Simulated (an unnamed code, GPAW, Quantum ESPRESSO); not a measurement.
# The valence band of TlCl as photoemission sees it, part 2 of 7

What would valence photoemission of TlCl look like, and what sets its shape?

unnamed code, Quantum ESPRESSO 7.5 and GPAW 26.7.0; DFT, PBE, plane-wave PAW, default files, scalar-relativistic (the session's first sound run).

So far, pressure (GPa): step 2 (the base run) 1.29.

The database entry behind the starting cell differs from later determinations by our own check (0.1 to 0.3 % short, probably kX units), so it need not match the best structure at ambient conditions.

## (3) With spin–orbit coupling

This step: DFT, PBE, plane-wave PAW, default files, with spin-orbit coupling (unnamed code).

Spin–orbit coupling splits and shifts levels of heavy atoms, so the bands are solved again with spinors.

The input, input.yaml:

```yaml
crystal:
  lattice:
    - [3.834, 0.0, 0.0]
    - [0.0, 3.834, 0.0]
    - [0.0, 0.0, 3.834]
  atoms:
    - { symbol: Tl, position: [0.0, 0.0, 0.0] }
    - { symbol: Cl, position: [0.5, 0.5, 0.5] }
kpoints:
  mp_grid: { grid: [8, 8, 8] }
  band_path:
    path:
      - [[0.0, 0.0, 0.0], [0.0, 0.5, 0.0], [0.5, 0.5, 0.0], [0.0, 0.0, 0.0], [0.5, 0.5, 0.5], [0.0, 0.5, 0.0]]
      - [[0.5, 0.5, 0.5], [0.5, 0.5, 0.0]]
    npoints: 15
scf:
  occupations: { method: fermi_dirac, width: 0.02 }
  n_extra_bands: 16
hamiltonian:
  xc: pbe
  pseudopotentials: { kind: paw_fr }
output:
  forces: true
  stress: true
  dos:
    projected: true
    de: 0.05
    e_range: [-28, 12]
    nscf_kmesh: { grid: [12, 12, 12] }
    method: { smearing: { sigma: 0.08, scheme: gaussian } }
  fatbands: true
magnetization:
  noncollinear: true
  spin_orbit: true
```

On the command line:

```sh
$ dft run input.yaml --threads 4 --pin off --max-ram 8192MiB --backend cpu --events-out ev --progress --plain --runs-dir out
```

Numbers of over 12 decimals in the logs are rounded to 6 here.

Output:

```text
[...]
non-collinear run that drives no moment, with spin-orbit: no starting moment large enough to seed its density (crystal.atoms[].spin), no starting occupations that ask for one, no magnetisation constraint and no magnetic field, so the semilocal B_xc is pinned to zero
Crystal: 2 atoms, lattice volume = 56.358 Å³
Basis set: ecut = 420 eV, 1141 PW (Γ), exchange–correlation on 54×54×54 points (8 copies of the dense FFT grid, shifted against one another)
Bands: 36, of which v1, the nominal top of the filled ones, is band 20 counted from 1 (19 counted from 0)
Symmetry: 48 space group operations + 48 with time reversal
[...]
k-points: 35 of 512
Projection manifold: j_resolved (fully-relativistic pseudo-atomic orbitals)
[...]
SCF iter   1: F=—  HF=-12561.861648 eV  |F-HF|=—  |Δ(HF+E_count)|=         —  Δρ=4.17e-2  dr2=1.78e0  dr2_m=0.00e0 (ungated)  ethr=3.10e-3  |M|=0.00e0 ∫|m|=0.00e0 μB  |m|>n=0.0e0 m-floor=0.0e0 τ_xc=0.0e0  β_m=0.30  ⟨swp⟩=7.1  Hψ=3218  notcnv=0  defer=136
[...]
SCF iter   7: F=-12561.262077 eV  HF=-12561.262077 eV  |F-HF|=6.55e-11  |Δ(HF+E_count)|=   5.96e-8  Δρ=1.76e-6  dr2=2.29e-9  dr2_m=0.00e0 (ungated)  ethr=5.00e-10  |M|=0.00e0 ∫|m|=0.00e0 μB  |m|>n=0.0e0 m-floor=0.0e0 τ_xc=0.0e0  ⟨swp⟩=12.0  Hψ=3656  notcnv=0
SCF 1 converged in 7 iterations: F = -12561.262077 eV  dr2 = 2.29e-9
[...]
NSCF: frozen V_eff on 92 k-points
[...]
SCF converged after 7 iterations
Magnetization: |M| = 0.0000 μB,  M = (+0.0000, +0.0000, +0.0000) μB
Absolute magnetization: 0.0000 μB (∫|m|)
  site 0: m = (+0.0000, +0.0000, +0.0000) μB, |m| = 0.0000 μB  (R = 1.37 Å)
  site 1: m = (+0.0000, +0.0000, +0.0000) μB, |m| = 0.0000 μB  (R = 1.37 Å)
Free energy (F): -12561.262077 eV
[...]
Internal energy: -12561.262077 eV  (E = F + TS)
E sigma→0 (E₀):  -12561.262077 eV
Fermi energy:    6.018816 eV
[...]
--- Stress (GPa, compression-positive) ---
        1.108623       0.000000       0.000000
        0.000000       1.108623       0.000000
        0.000000       0.000000       1.108623
  P = ⅓ Tr σ = 1.1086 GPa (11.086 kbar)
--- Band table (eV; the first three rows and the last of 35) ---
  k-point 0: bands = [... 16 lower, 3.7160, 3.7160, 3.7160, 3.7160, 11.4598, 11.4598, 13.0122, 13.0122, ... 12 higher]
  k-point 1: bands = [... 16 lower, 3.7743, 3.7743, 3.8255, 3.8255, 10.8257, 10.8257, 12.4403, 12.4403, ... 12 higher]
  k-point 2: bands = [... 16 lower, 3.9196, 3.9196, 4.1826, 4.1826, 9.3521, 9.3521, 11.7957, 11.7957, ... 12 higher]
  k-point 34: bands = [... 16 lower, 3.1923, 3.1923, 3.1923, 3.1923, 6.8084, 6.8084, 8.0971, 8.0971, ... 12 higher]
```

Elapsed: 16 s, on 4 threads of Arm Neoverse V2, shared host; peak memory 0.51 GiB.

Numbers from this step:

- free energy: -12561.2621 eV
- Fermi energy: 6.019 eV
- pressure: 1.109 GPa
- gap on the k-mesh: 1.601 eV
- gap on the path: 1.601 eV
- least direct gap on the path: 1.900 eV

The electronic bands at the labelled points (eV, zero at the valence-band maximum; v1 is the highest filled band, c1 the lowest empty one):

| point | v4 | v3 | v2 | v1 | c1 | c2 | c3 | c4 |
| --- | --- | --- | --- | --- | --- | --- | --- | --- |
| Γ | -1.49 | -1.49 | -1.49 | -1.49 | 6.25 | 6.25 | 7.80 | 7.80 |
| X | -1.07 | -1.07 | 0.00 | 0.00 | 1.90 | 1.90 | 5.92 | 5.92 |
| M | -2.98 | -2.98 | -1.08 | -1.08 | 4.21 | 4.21 | 5.22 | 5.22 |
| Γ | -1.49 | -1.49 | -1.49 | -1.49 | 6.25 | 6.25 | 7.80 | 7.80 |
| R | -2.02 | -2.02 | -2.02 | -2.02 | 1.60 | 1.60 | 2.89 | 2.89 |
| X | -1.07 | -1.07 | 0.00 | 0.00 | 1.90 | 1.90 | 5.92 | 5.92 |
| jump to R | -2.02 | -2.02 | -2.02 | -2.02 | 1.60 | 1.60 | 2.89 | 2.89 |
| M | -2.98 | -2.98 | -1.08 | -1.08 | 4.21 | 4.21 | 5.22 | 5.22 |

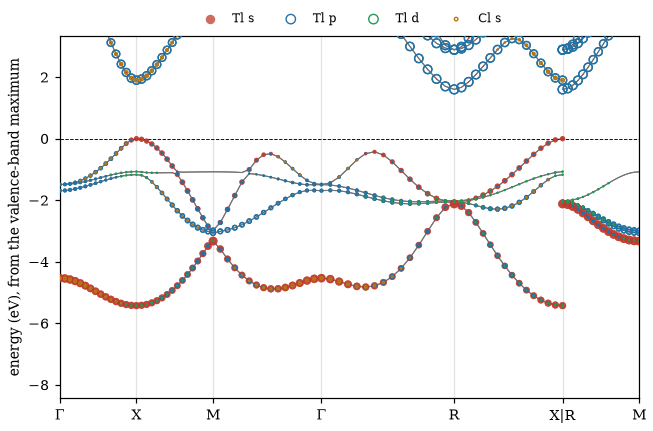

Electronic bands along the path; dots are coloured as in the legend, and their area grows with the weight.

Maxima picked by a test of local sharpness, so broad peaks and shoulders can be missing; peaks within 0.45 eV of a curve's cut are left out. Valence peaks, by row:

| photon energy (eV) | binding energy (eV) | height (% of the maximum within 13 eV) | main shell | its share (%) |
| --- | --- | --- | --- | --- |
| 21.2 | 4.788 | 13.49 | Cl 3p | 82.14 |
| 21.2 | 1.388 | 100 | Cl 3p | 98.5 |
| 40.8 | 11.04 | 61.14 | Tl 5d | 99.83 |
| 40.8 | 8.888 | 100 | Tl 5d | 99.95 |
| 1487 | 13.49 | 14.01 | Cl 3s | 81.53 |
| 1487 | 11.04 | 61.44 | Tl 5d | 99.11 |
| 1487 | 8.888 | 100 | Tl 5d | 99.72 |
| 1487 | 4.838 | 4.67 | Tl 6s | 50.74 |
| 1487 | 1.388 | 7.617 | Cl 3p | 78.56 |
| 9252 | 13.49 | 14.73 | Cl 3s | 79.97 |
| 9252 | 11.04 | 61.45 | Tl 5d | 99.03 |
| 9252 | 8.888 | 100 | Tl 5d | 99.64 |
| 9252 | 4.838 | 11.37 | Tl 6s | 81.76 |

Spectra as before, but with a recipe of its own (widths, and in some runs the light), which changes peak heights and what is resolved: Gaussian 0.35 eV, Lorentzian 0.2 eV plus 0.05 times the binding energy, linear light, analyser at 0°, Fermi edge at 300 K; some photon energies differ too.

The two runs compared:

| quantity | this run | base run | difference |
| --- | --- | --- | --- |
| gap on the path (eV) | 1.6012 | 2.0752 | -0.474 |
| least direct gap on the path (eV) | 1.8997 | 2.0752 | -0.176 |
| gap on the k-mesh (eV) | 1.6012 | 2.0752 | -0.474 |

One result that differs is the gap on the path, 1.60 eV against 2.08 eV.

## (4) With PBEsol

This step: DFT, PBEsol, plane-wave PAW, default files, scalar-relativistic (unnamed code).

The run is repeated with PBEsol on the same cell, to see how much the levels hang on the functional.

input.yaml, the sections that differ from step 3:

```yaml
scf:
  occupations: { method: fermi_dirac, width: 0.02 }
  n_extra_bands: 8
hamiltonian:
  xc: pbesol
  pseudopotentials: { kind: paw }
output:
  forces: true
  stress: true
  dos:
    projected: true
    de: 0.05
    e_range: [-28, 12]
    nscf_kmesh: { grid: [12, 12, 12] }
  fatbands: true
# crystal, kpoints: as in step 3
# magnetization: removed
```

Output:

```text
[...]
Crystal: 2 atoms, lattice volume = 56.358 Å³
Basis set: ecut = 420 eV, 1141 PW (Γ), exchange–correlation on 54×54×54 points (8 copies of the dense FFT grid, shifted against one another)
Bands: 18, of which v1, the nominal top of the filled ones, is band 10 counted from 1 (9 counted from 0)
Symmetry: 48 space group operations
[...]
k-points: 35 of 512
[...]
SCF iter   1: F=—  HF=-12358.322479 eV  |F-HF|=—  |Δ(HF+E_count)|=         —  Δρ=4.65e-3  dr2=2.17e-2  ethr=1.77e-3  ⟨swp⟩=7.3  Hψ=3419  notcnv=0  defer=1
[...]
SCF iter   6: F=-12358.314810 eV  HF=-12358.314810 eV  |F-HF|=8.19e-11  |Δ(HF+E_count)|=   1.18e-7  Δρ=1.87e-6  dr2=1.27e-9  ethr=4.50e-10  ⟨swp⟩=6.4  Hψ=2769  notcnv=0
SCF 1 converged in 6 iterations: F = -12358.314810 eV  dr2 = 1.27e-9
[...]
SCF converged after 6 iterations
Free energy (F): -12358.314810 eV
[...]
Internal energy: -12358.314810 eV  (E = F + TS)
E sigma→0 (E₀):  -12358.314810 eV
Fermi energy:    6.062620 eV
[...]
--- Stress (GPa, compression-positive) ---
       -1.346931       0.000000       0.000000
        0.000000      -1.346931       0.000000
        0.000000       0.000000      -1.346931
  P = ⅓ Tr σ = -1.3469 GPa (-13.469 kbar)
--- Band table (eV; the first three rows and the last of 35) ---
  k-point 0: bands = [... 6 lower, 0.4715, 3.5509, 3.5509, 3.5509, 12.7127, 12.7127, 12.8405, 12.8405, ... 4 higher]
  k-point 1: bands = [... 6 lower, 0.3291, 3.6118, 3.6118, 3.6754, 11.2281, 12.6499, 12.6499, 12.8069, ... 4 higher]
  k-point 2: bands = [... 6 lower, 0.0032, 3.7642, 3.7642, 4.0503, 9.4226, 12.1910, 12.1910, 13.0743, ... 4 higher]
  k-point 34: bands = [... 6 lower, 2.9091, 3.0511, 3.0511, 3.0511, 7.4985, 7.4985, 7.4985, 17.7438, ... 4 higher]
```

It took 1.8 s on 4 threads; peak memory 0.32 GiB.

This step gave:

```yaml
free_energy: -12358.3148 eV
fermi_energy: 6.063 eV
pressure: -1.347 GPa
gap_on_the_k_mesh: 1.933 eV
share_of_occupied_states_in_no_projected_shell: 0.0015 of the occupied states in the window
gap_on_the_path: 1.933 eV
least_direct_gap_on_the_path: 1.933 eV
```

Electronic bands along the path, in eV, zero at the valence-band maximum; v1 is the highest filled band, c1 the lowest empty one:

| point | v4 | v3 | v2 | v1 | c1 | c2 | c3 |
| --- | --- | --- | --- | --- | --- | --- | --- |
| Γ | -4.62 | -1.54 | -1.54 | -1.54 | 7.62 | 7.62 | 7.74 |
| X | -5.52 | -1.10 | -1.10 | 0.00 | 1.93 | 6.46 | 6.46 |
| M | -3.42 | -3.05 | -3.05 | -1.06 | 4.80 | 4.80 | 8.21 |
| Γ | -4.62 | -1.54 | -1.54 | -1.54 | 7.62 | 7.62 | 7.74 |
| R | -2.19 | -2.04 | -2.04 | -2.04 | 2.40 | 2.40 | 2.40 |
| X | -5.52 | -1.10 | -1.10 | 0.00 | 1.93 | 6.46 | 6.46 |
| jump to R | -2.19 | -2.04 | -2.04 | -2.04 | 2.40 | 2.40 | 2.40 |
| M | -3.42 | -3.05 | -3.05 | -1.06 | 4.80 | 4.80 | 8.21 |

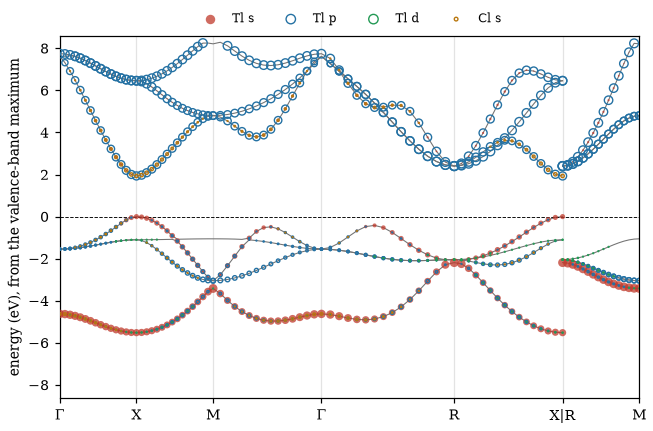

Electronic bands along the path; dots are coloured as in the legend, and their area grows with the weight.

Side by side:

| quantity | this run | base run | difference |
| --- | --- | --- | --- |
| gap on the path (eV) | 1.9329 | 2.0752 | -0.142 |
| least direct gap on the path (eV) | 1.9329 | 2.0752 | -0.142 |
| gap on the k-mesh (eV) | 1.9329 | 2.0752 | -0.142 |

The two runs differ clearly in the gap on the path: 1.93 eV against 2.08 eV.

At this level the gap is 1.93 eV on the path.

## (5) A coarser DOS mesh

This step: DFT, PBE, plane-wave PAW, default files, scalar-relativistic (unnamed code).

A coarser mesh is cheaper; this run shows what it does to the DOS. The DOS is also smeared by Gaussians here, in place of tetrahedra.

input.yaml, the sections that differ from step 4:

```yaml
kpoints:
  mp_grid: { grid: [8, 8, 8] }
hamiltonian:
  xc: pbe
  pseudopotentials: { kind: paw }
output:
  forces: true
  stress: true
  dos:
    projected: true
    de: 0.05
    e_range: [-28, 12]
    nscf_kmesh: { grid: [6, 6, 6] }
    method: { smearing: { sigma: 0.1, scheme: gaussian } }
# crystal, scf: as in step 4
```

Output:

```text
[...]
Crystal: 2 atoms, lattice volume = 56.358 Å³
Basis set: ecut = 420 eV, 1141 PW (Γ), exchange–correlation on 54×54×54 points (8 copies of the dense FFT grid, shifted against one another)
Bands: 18, of which v1, the nominal top of the filled ones, is band 10 counted from 1 (9 counted from 0)
Symmetry: 48 space group operations
[...]
k-points: 35 of 512
[...]
SCF iter   1: F=—  HF=-12525.598557 eV  |F-HF|=—  |Δ(HF+E_count)|=         —  Δρ=4.19e-4  dr2=1.27e-4  ethr=1.77e-3  ⟨swp⟩=7.4  Hψ=3418  notcnv=0  defer=2
[...]
SCF iter   7: F=-12525.598580 eV  HF=-12525.598580 eV  |F-HF|=2.34e-8  |Δ(HF+E_count)|=   1.40e-7  Δρ=5.67e-6  dr2=3.00e-8  ethr=5.00e-10  ⟨swp⟩=6.8  Hψ=2944  notcnv=0
SCF 1 converged in 7 iterations: F = -12525.598580 eV  dr2 = 3.00e-8
[...]
SCF converged after 7 iterations
Free energy (F): -12525.598580 eV
[...]
Internal energy: -12525.598580 eV  (E = F + TS)
E sigma→0 (E₀):  -12525.598580 eV
Fermi energy:    6.254136 eV
[...]
--- Stress (GPa, compression-positive) ---
        1.287481       0.000000       0.000000
       -0.000000       1.287481       0.000000
        0.000000       0.000000       1.287481
  P = ⅓ Tr σ = 1.2875 GPa (12.875 kbar)
--- Band table (eV; the first three rows and the last of 35) ---
  k-point 0: bands = [... 6 lower, 0.6617, 3.6822, 3.6822, 3.6822, 13.0059, 13.0059, 13.0343, 13.0343, ... 4 higher]
  k-point 1: bands = [... 6 lower, 0.5186, 3.7414, 3.7414, 3.8113, 11.4571, 12.8461, 12.8461, 13.0999, ... 4 higher]
  k-point 2: bands = [... 6 lower, 0.1926, 3.8896, 3.8896, 4.1931, 9.6520, 12.3939, 12.3939, 13.3663, ... 4 higher]
  k-point 34: bands = [... 6 lower, 3.0663, 3.1923, 3.1923, 3.1923, 7.7492, 7.7492, 7.7492, 18.0489, ... 4 higher]
```

Wall time 0.78 s (4 threads); peak memory 0.32 GiB; 2.5 s of CPU time.

This step gave:

| Quantity | Value |
| --- | --- |
| free energy | -12525.5986 eV |
| Fermi energy | 6.254 eV |
| pressure | 1.287 GPa |
| gap on the k-mesh | 2.075 eV |
| share of occupied states in no projected shell | 0.0014 of the occupied states in the window |

Side by side:

| quantity | this run | base run | difference |
| --- | --- | --- | --- |
| gap on the k-mesh (eV) | 2.0752 | 2.0752 | 2.7e-15 |

[end of part 2 of 7]

[Logs are printed without paths, hosts, clocks, repeated set-up lines and the standing remarks that a program may print on its own settings, such as how far it seeks lower states.]

[Hosts, paths, dates, database ids (printed as entryN), source tags and the programs' standing remarks are cut or masked in the printed files.]

[Maps of the electrostatic potential energy from the unnamed code leave out the sawtooth potential of an applied field or a dipole correction, so their vacuum need not be flat; work functions include it.]

[Peak lists hold at most the 14 tallest peaks of each spectrum; further lines can be left out.]
